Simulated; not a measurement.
# Structure of Sb

Sb, orthorhombic, space group Cccm (No. 66), a = 3.102 Å, b = 18.273 Å and c = 5.980 Å. Cell and atoms were relaxed with PBEsol.

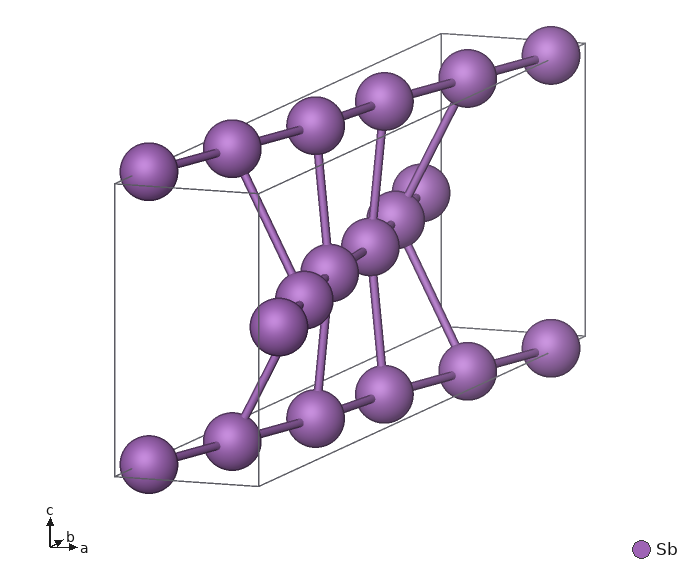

Thin lines mark the conventional cell.

Of the 12 Sb atoms in the cell, 8 have six Sb neighbours, 3.01–3.10 Å away, at the corners of a distorted octahedron. The other 4 have eight Sb neighbours, four at 3.10 Å and four at 3.37 Å. The bonds link all atoms into one three-dimensional net.

The conventional cell holds 12 formula units in 339.0 Å³, which makes a density of 7.16 g/cm³. Sb normally takes another structure (R3̄m).

The underlying crystal structure is not the ambient form of Sb, or its cell was measured under non-ambient conditions.

Measured cost: 2 min on 4 threads of Arm Neoverse V2, shared host (cell relaxation, PBEsol, Sb, 6 atoms, k-mesh 12×12×6, cutoff 420 eV).
